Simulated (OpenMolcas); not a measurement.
## Multiconfigurational calculation for Cr³⁺

System: Cr³⁺, among 5 point charges of −2 e at 1.75 Å, trigonal bipyramid (D3h), axial distortion 0.99, whose field is part of the energies.
Method: state-averaged CASSCF, active space 3 electrons in the shell 3d, basis ANO-RCC-VDZP, DKH2 scalar Hamiltonian, spin-orbit coupling by RASSI with atomic mean-field integrals (OpenMolcas).

Input:
```
&GATEWAY
Coord
1

Cr 0.0 0.0 0.0
Basis=ANO-RCC-VDZP
Group=NoSym
NoMove
AngMom=0.0 0.0 0.0
AMFI
XField
5 Angstrom 0
1.750000 0.000000 0.000000 -2.000000
-0.875000 1.515544 0.000000 -2.000000
-0.875000 -1.515544 0.000000 -2.000000
0.000000 0.000000 1.732500 -2.000000
0.000000 0.000000 -1.732500 -2.000000
&SEWARD
&RASSCF
FileOrb=start.orb
Symmetry=1
Spin=4
nActEl=3 0 0
Inactive=9
Ras2=5
CIRoot=10 10 1
SDav=10
CIMx=300
Iter=120 100
PrWF=0.3
OrbListing=Nothing
MaxOrb=0
>>> COPY $Project.JobIph JOB001
&RASSCF
FileOrb=start.orb
Symmetry=1
Spin=2
nActEl=3 0 0
Inactive=9
Ras2=5
CIRoot=40 40 1
SDav=40
CIMx=300
Iter=120 100
PrWF=0.3
OrbListing=Nothing
MaxOrb=0
>>> COPY $Project.JobIph JOB002
&RASSI
NrOfJobIphs=2 10 40
1 2 3 4 5 6 7 8 9 10
1 2 3 4 5 6 7 8 9 10 11 12 13 14 15 16 17 18 19 20 21 22 23 24 25 26 27
28 29 30 31 32 33 34 35 36 37 38 39 40
IphNames
JOB001
JOB002
EJob
SpinOrbit
DIPRint=1.0
SOCoupling=1000.0
Subsets=2
Property=9
'ANGMOM' 1 'ANGMOM' 2 'ANGMOM' 3 'MLTPL  1' 1 'MLTPL  1' 2 'MLTPL  1' 3
'AMFI' 1 'AMFI' 2 'AMFI' 3
SOProperty=3
'ANGMOM' 1 'ANGMOM' 2 'ANGMOM' 3
```

The file start.orb holds starting orbitals from an earlier step. A driver script formed the levels outside the program, from RASSI's spin-orbit matrix and the active-space energies, averaged over the components of each term or state.

Hardware: 1 CPU thread, shared host.

Output (extracts):
```
--- SEWARD ---
Basis set label: CR.ANO-RCC...5S4P2D1F.

      Electronic valence basis set:
      ------------------
      Associated Effective Charge  24.000000 au
      Associated Actual Charge     24.000000 au
      Nuclear Model: Point charge

      Shell  nPrim  nBasis  Cartesian Spherical Contaminant
         s      21       5        X
         p      15       4        X
         d      10       2                 X
         f       6       1                 X
                  Relativistic Douglas-Kroll-Hess integrals:
                    - DKH order of Hamiltonian: 2
                    - DKH order of Properties : 0
                  Atomic mean-field integrals
--- RASSCF ---
Wave function specifications:
      -----------------------------

      Number of closed shell electrons          18
      Number of electrons in active shells       3
      Max number of holes in RAS1 space          0
      Max nr of electrons in RAS3 space          0
      Number of inactive orbitals                9
      Number of active orbitals                  5
      Number of secondary orbitals              20
      Spin quantum number                      1.5
      State symmetry                             1
Orbital specifications:
      -----------------------

      Symmetry species                           1
                                                 a
      Frozen orbitals                            0
      Inactive orbitals                          9
      Active orbitals                            5
      RAS1 orbitals                              0
      RAS2 orbitals                              5
      RAS3 orbitals                              0
      Secondary orbitals                        20
      Deleted orbitals                           0
      Number of basis functions                 34
      Number of CSFs                            10
      Number of root(s) required                10
      Iter CI   SX   CI       RASSCF       Energy    max ROT     max BLB   max BLB  Level Ln srch  Step   QN
          iter iter root      energy       change     param      element    value   shift minimum  type update
 Nr of preliminary CI iterations:   1
      Total energies have been shifted. Add                -1000.00 au
        1   1    9    0   -56.62856834    0.00E+00  -2.17E-01*   9  22 1 -3.99E-01*  0.28   0.00    SX    NO
        2   1    9    0   -56.84919473   -2.21E-01* -5.11E-02    7  20 1  1.75E-01*  0.53   0.00    SX    NO
        3   1    8    0   -56.86384323   -1.46E-02* -1.58E-02    9  22 1 -2.19E-02*  0.45   0.00    SX    NO
        4   1    8    0   -56.86489964   -1.06E-03* -5.71E-03    7  20 1  1.16E-02*  0.47   0.00    SX    NO
        5   1    7    0   -56.86499601   -9.64E-05*  1.41E-03    9  22 1 -2.32E-03*  0.47   0.92    QN   YES
        6   1    7    0   -56.86500649   -1.05E-05* -6.79E-04    9  22 1 -5.31E-04*  0.47   1.31    QN   YES
        7   1    6    0   -56.86500729   -7.96E-07* -1.01E-04    9  22 1 -7.00E-05   0.47   1.05    QN   YES
        8   1    5    0   -56.86500730   -1.59E-08*  4.02E-05   12  25 1 -1.80E-05   0.47   1.35    QN   YES
        9   1    4    0   -56.86500730   -1.59E-09   4.60E-06    7  27 1 -1.74E-06   0.47   1.04    QN   YES
      Convergence after  9 iterations
       10   1    4    0   -56.86500730   -2.11E-11   4.60E-06    8  21 1  6.61E-07   0.47   1.04    QN   YES
      Natural orbitals and occupation numbers for root  1
      sym 1:  -0.000000   1.000000   0.000000   1.000000   1.000000
      Natural orbitals and occupation numbers for root  2
      sym 1:   1.000000   1.000000   0.000000   1.000000  -0.000000
      Natural orbitals and occupation numbers for root  3
      sym 1:   0.845264   0.154736   0.154736   0.845264   1.000000
::    RASSCF root number  1 Total energy:  -1056.91163271
::    RASSCF root number  2 Total energy:  -1056.91163271
::    RASSCF root number  3 Total energy:  -1056.89637771
::    RASSCF root number  4 Total energy:  -1056.89637771
::    RASSCF root number  5 Total energy:  -1056.87470391
::    RASSCF root number  6 Total energy:  -1056.86996754
::    RASSCF root number  7 Total energy:  -1056.86985016
::    RASSCF root number  8 Total energy:  -1056.81442657
::    RASSCF root number  9 Total energy:  -1056.81442657
::    RASSCF root number 10 Total energy:  -1056.79067745
--- RASSCF ---
Wave function specifications:
      -----------------------------

      Number of closed shell electrons          18
      Number of electrons in active shells       3
      Max number of holes in RAS1 space          0
      Max nr of electrons in RAS3 space          0
      Number of inactive orbitals                9
      Number of active orbitals                  5
      Number of secondary orbitals              20
      Spin quantum number                      0.5
      State symmetry                             1
Orbital specifications:
      -----------------------

      Symmetry species                           1
                                                 a
      Frozen orbitals                            0
      Inactive orbitals                          9
      Active orbitals                            5
      RAS1 orbitals                              0
      RAS2 orbitals                              5
      RAS3 orbitals                              0
      Secondary orbitals                        20
      Deleted orbitals                           0
      Number of basis functions                 34
      Number of CSFs                            40
      Number of root(s) required                40
      Iter CI   SX   CI       RASSCF       Energy    max ROT     max BLB   max BLB  Level Ln srch  Step   QN
          iter iter root      energy       change     param      element    value   shift minimum  type update
 Nr of preliminary CI iterations:   1
      Total energies have been shifted. Add                -1000.00 au
        1   1    8    0   -56.75272996    0.00E+00  -1.57E-02   14  27 1 -1.26E-02*  0.45   0.00    SX    NO
        2   1    8    0   -56.75398769   -1.26E-03*  2.74E-03    8  21 1 -1.53E-02*  0.43   0.00    SX    NO
        3   1    7    0   -56.75411426   -1.27E-04*  2.07E-03    5  22 1 -1.39E-03*  0.43   0.00    SX    NO
        4   1    7    0   -56.75412918   -1.49E-05*  8.26E-04    7  20 1 -1.50E-03*  0.43   0.00    SX    NO
        5   1    7    0   -56.75413126   -2.08E-06*  7.44E-04    5  22 1 -1.43E-04*  0.43   1.23    QN   YES
        6   1    5    0   -56.75413169   -4.23E-07*  1.60E-04    7  20 1  7.30E-05   0.43   1.09    QN   YES
        7   1    5    0   -56.75413170   -1.62E-08*  7.65E-05    7  20 1  2.54E-05   0.43   1.48    QN   YES
        8   1    4    0   -56.75413171   -3.11E-09   8.46E-06   14  17 1 -2.63E-06   0.43   1.08    QN   YES
      Convergence after  8 iterations
        9   1    4    0   -56.75413171   -7.37E-11   8.46E-06    9  22 1 -1.07E-06   0.43   1.08    QN   YES
      Natural orbitals and occupation numbers for root  1
      sym 1:   0.075957   0.957030   0.581864   0.507945   0.877203
      Natural orbitals and occupation numbers for root  2
      sym 1:   0.076215   0.957030   0.506218   0.877203   0.583334
      Natural orbitals and occupation numbers for root  3
      sym 1:   0.051558   0.947503   0.157521   0.846779   0.996638
::    RASSCF root number  1 Total energy:  -1056.82753204
::    RASSCF root number  2 Total energy:  -1056.82753204
::    RASSCF root number  3 Total energy:  -1056.82655275
::    RASSCF root number  4 Total energy:  -1056.82655274
::    RASSCF root number  5 Total energy:  -1056.82227060
::    RASSCF root number  6 Total energy:  -1056.82227060
::    RASSCF root number  7 Total energy:  -1056.81869617
::    RASSCF root number  8 Total energy:  -1056.81652805
::    RASSCF root number  9 Total energy:  -1056.81529822
::    RASSCF root number 10 Total energy:  -1056.81464031
::    RASSCF root number 11 Total energy:  -1056.81464031
::    RASSCF root number 12 Total energy:  -1056.80424198
::    RASSCF root number 13 Total energy:  -1056.80085738
::    RASSCF root number 14 Total energy:  -1056.80085738
::    RASSCF root number 15 Total energy:  -1056.79295965
::    RASSCF root number 16 Total energy:  -1056.79295964
::    RASSCF root number 17 Total energy:  -1056.78125741
::    RASSCF root number 18 Total energy:  -1056.78125741
::    RASSCF root number 19 Total energy:  -1056.77913993
::    RASSCF root number 20 Total energy:  -1056.77913993
::    RASSCF root number 21 Total energy:  -1056.77445985
::    RASSCF root number 22 Total energy:  -1056.77278177
::    RASSCF root number 23 Total energy:  -1056.77210283
::    RASSCF root number 24 Total energy:  -1056.76649866
::    RASSCF root number 25 Total energy:  -1056.75822392
::    RASSCF root number 26 Total energy:  -1056.75822392
::    RASSCF root number 27 Total energy:  -1056.73977155
::    RASSCF root number 28 Total energy:  -1056.73977155
::    RASSCF root number 29 Total energy:  -1056.71142618
::    RASSCF root number 30 Total energy:  -1056.70981501
--- RASSI ---
SPIN-FREE ENERGIES:
  (Shifted by EMIN (a.u.) =      -1056.9116327129)

 SF State       Relative EMIN(au)   Rel lowest level(eV)    D:o, cm**(-1)      L_eff

     1             0.0000000000        0.0000000000              0.0000         3.0
     2             0.0000000074        0.0000002010              0.0016         3.0
     3             0.0152550073        0.4151098963           3348.0871         2.9
     4             0.0152550073        0.4151098963           3348.0871         2.9
     5             0.0369288039        1.0048839469           8104.9356         3.0
     6             0.0416651698        1.1337670272           9144.4478         3.0
     7             0.0417825504        1.1369611164           9170.2098         3.0
    11             0.0841006762        2.2884959836          18457.9649         4.1
    12             0.0841006762        2.2884959836          18457.9649         4.1
    13             0.0850799678        2.3151438662          18672.8946         3.9
    14             0.0850799720        2.3151439799          18672.8955         3.9
    15             0.0893621148        2.4316670214          19612.7172         4.0
    16             0.0893621154        2.4316670373          19612.7173         4.0
    17             0.0929365438        2.5289321901          20397.2137         3.7
    18             0.0951046585        2.5879295966          20873.0599         4.0
    19             0.0963344892        2.6213949934          21142.9765         4.0
    20             0.0969924042        2.6392977741          21287.3722         4.9
    21             0.0969924042        2.6392977741          21287.3722         4.9
     8             0.0972061389        2.6451137904          21334.2815         1.2
     9             0.0972061409        2.6451138442          21334.2819         1.2
    22             0.1073907335        2.9222507297          23569.5417         2.8
    23             0.1107753329        3.0143503701          24312.3754         2.1
    24             0.1107753340        3.0143504011          24312.3756         2.1
    25             0.1186730663        3.2292586432          26045.7275         3.8
    26             0.1186730700        3.2292587437          26045.7283         3.8
    10             0.1209552595        3.2913602861          26546.6110         1.0
    27             0.1303753030        3.5476927260          28614.0716         4.8
    28             0.1303753030        3.5476927260          28614.0716         4.8
    29             0.1324927814        3.6053122508          29078.8044         3.3
    30             0.1324927819        3.6053122638          29078.8045         3.3
    31             0.1371728653        3.7326638209          30105.9641         2.4
    32             0.1388509455        3.7783267075          30474.2601         4.8
    33             0.1395298836        3.7968015565          30623.2698         4.8
    34             0.1451340516        3.9492987361          31853.2425         4.1
    35             0.1534087961        4.1744660053          33669.3390         3.6
    36             0.1534087975        4.1744660436          33669.3393         3.6
    37             0.1718611637        4.6765805069          37719.1656         3.6
    38             0.1718611663        4.6765805761          37719.1661         3.6
    39             0.2002065297        5.4478972073          43940.2543         3.0
    40             0.2018177044        5.4917395060          44293.8663         3.0
Eigenvalues of complex Hamiltonian:
   -----------------------------------
  (Shifted by EMIN (a.u.) =      -1056.9116327129)

 SO State       Relative EMIN(au)   Rel lowest level(eV)    D:o, cm**(-1)     J-value

     1            -0.0013828729        0.0000000000              0.0000         2.5
     2            -0.0013828729        0.0000000000              0.0000         2.5
     3            -0.0005965222        0.0213976919            172.5840         2.7
     4            -0.0005965222        0.0213976919            172.5840         2.7
     5             0.0002672190        0.0449012872            362.1533         2.8
     6             0.0002672190        0.0449012872            362.1533         2.8
     7             0.0012048864        0.0704165170            567.9475         2.6
     8             0.0012048864        0.0704165170            567.9475         2.6
     9             0.0144879941        0.4318682904           3483.2527         2.8
    10             0.0144879941        0.4318682904           3483.2527         2.8
    11             0.0149944045        0.4456484197           3594.3969         3.2
    12             0.0149944045        0.4456484197           3594.3969         3.2
    13             0.0154539897        0.4581543692           3695.2642         3.3
    14             0.0154539897        0.4581543692           3695.2642         3.3
    15             0.0159489954        0.4716241610           3803.9054         3.0
    16             0.0159489954        0.4716241610           3803.9054         3.0
    17             0.0369611753        1.0433947039           8415.5458         3.3
    18             0.0369611753        1.0433947039           8415.5458         3.3
    19             0.0370473254        1.0457389677           8434.4536         3.6
    20             0.0370473254        1.0457389677           8434.4536         3.6
    21             0.0397790326        1.1200725066           9033.9940         1.7
    22             0.0397790326        1.1200725066           9033.9940         1.7
    23             0.0410849673        1.1556088007           9320.6136         2.1
    24             0.0410849673        1.1556088007           9320.6136         2.1
    25             0.0423422793        1.1898220031           9596.5616         2.1
    26             0.0423422793        1.1898220031           9596.5616         2.1
    27             0.0435413156        1.2224494446           9859.7197         1.7
    28             0.0435413156        1.2224494446           9859.7197         1.7
    29             0.0830285903        2.2969529265          18526.1748         2.1
    30             0.0830285903        2.2969529265          18526.1748         2.1
    31             0.0847055262        2.3425846778          18894.2196         3.5
    32             0.0847055262        2.3425846778          18894.2196         3.5
    33             0.0848448388        2.3463755674          18924.7952         2.9
    34             0.0848448388        2.3463755674          18924.7952         2.9
    35             0.0853735077        2.3607613804          19040.8246         2.7
    36             0.0853735077        2.3607613804          19040.8246         2.7
    37             0.0888284762        2.4547758620          19799.1026         4.0
    38             0.0888284762        2.4547758620          19799.1026         4.0
    39             0.0895929800        2.4755790698          19966.8918         3.6
    40             0.0895929800        2.4755790698          19966.8918         3.6
    41             0.0930170735        2.5687534028          20718.3934         3.9
Weights of the five most important spin-orbit-free states for each spin-orbit state.

 SO State  Total energy (au)           Spin-free states, spin, and weights
 -------------------------------------------------------------------------------------------------------
    1        -0.001383       1 1.5  0.4973    2 1.5  0.4973    4 1.5  0.0026    3 1.5  0.0026   23 0.5  0.0001
    2        -0.001383       1 1.5  0.4973    2 1.5  0.4973    4 1.5  0.0026    3 1.5  0.0026   23 0.5  0.0001
    3        -0.000597       1 1.5  0.4960    2 1.5  0.4960    4 1.5  0.0035    3 1.5  0.0035    6 1.5  0.0003
    4        -0.000597       1 1.5  0.4960    2 1.5  0.4960    4 1.5  0.0035    3 1.5  0.0035    6 1.5  0.0003
    5         0.000267       2 1.5  0.4968    1 1.5  0.4967    4 1.5  0.0027    3 1.5  0.0027    6 1.5  0.0004
    6         0.000267       2 1.5  0.4968    1 1.5  0.4967    4 1.5  0.0027    3 1.5  0.0027    6 1.5  0.0004
    7         0.001205       2 1.5  0.4996    1 1.5  0.4996    6 1.5  0.0003    7 1.5  0.0003   18 0.5  0.0002
    8         0.001205       2 1.5  0.4996    1 1.5  0.4996    6 1.5  0.0003    7 1.5  0.0003   18 0.5  0.0002
    9         0.014488       3 1.5  0.4973    4 1.5  0.4973    5 1.5  0.0048   17 0.5  0.0003    2 1.5  0.0001
   10         0.014488       3 1.5  0.4973    4 1.5  0.4973    5 1.5  0.0048   17 0.5  0.0003    2 1.5  0.0001
   11         0.014994       3 1.5  0.4958    4 1.5  0.4958    5 1.5  0.0030    2 1.5  0.0025    1 1.5  0.0025
   12         0.014994       3 1.5  0.4958    4 1.5  0.4958    5 1.5  0.0030    2 1.5  0.0025    1 1.5  0.0025
```

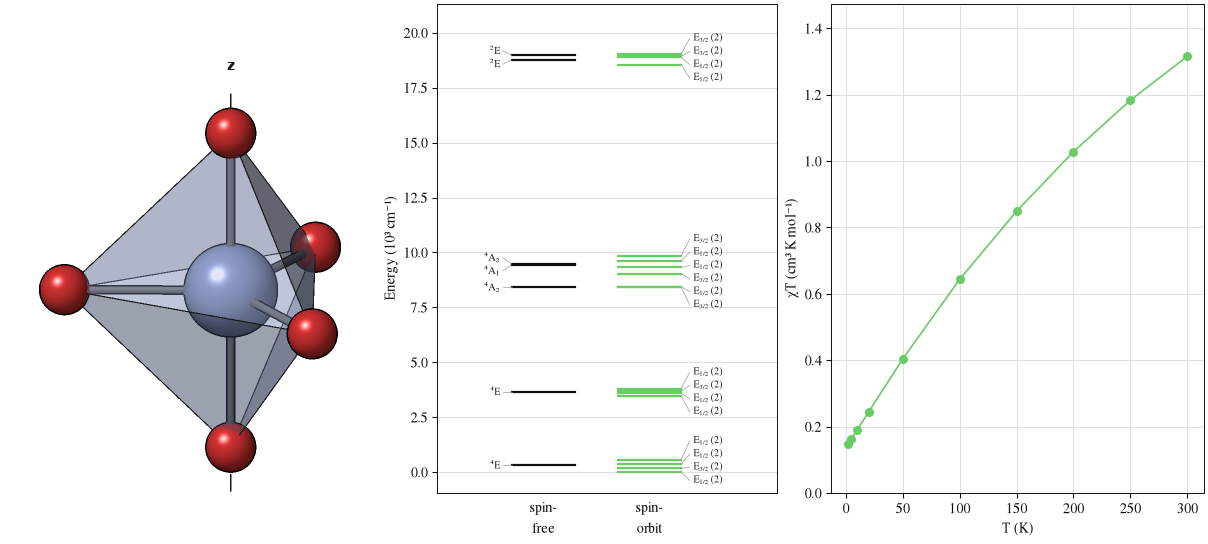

Fig. 1: Cr³⁺ (3d³) among 5 point charges of −2 e at 1.75 Å, arranged as: trigonal bipyramid (D3h), axial distortion 0.99, with its levels and susceptibility. Labels give the representation in O, Td, D4 or D3 as the site allows (double group for half-integer spin) where it could be assigned and, in brackets, the degeneracy; spin-free states, where drawn, share the zero of the spin-orbit levels. Powder susceptibility by Van Vleck's formula. The ground level is E₁/₂, a Kramers doublet, 100 % from states of spin multiplicity 4. Its principal g values are 0.00, 0.00 and 2.09, easy-axis. The next level lies at 173 cm⁻¹ (E₃/₂). The lowest spin-free state is ⁴E, from the free-ion F term; of the same spin there follow at 3,350 cm⁻¹ (⁴E), 8,100 cm⁻¹ (⁴A₂) and 9,140 cm⁻¹ (⁴A₁) above it. χT is 0.147 cm³ K mol⁻¹ at 2 K and 1.32 at 300 K, an effective moment of 3.24 μB.

Key numbers:

| quantity | value |
| --- | --- |
| outcome | converged |
| energy of the lowest spin-free term | −1056.91163 hartree |
| energy of the lowest spin-orbit level | −1056.91302 hartree |
| largest spread among components of a term | 0.0 cm⁻¹ |
| wall time | 9.3 s |

Remarks:

Without dynamic correlation the splittings between terms come out too large, often by 20 to 50 %. Caveats: point charges lack covalency, field too small at true ligand charges.
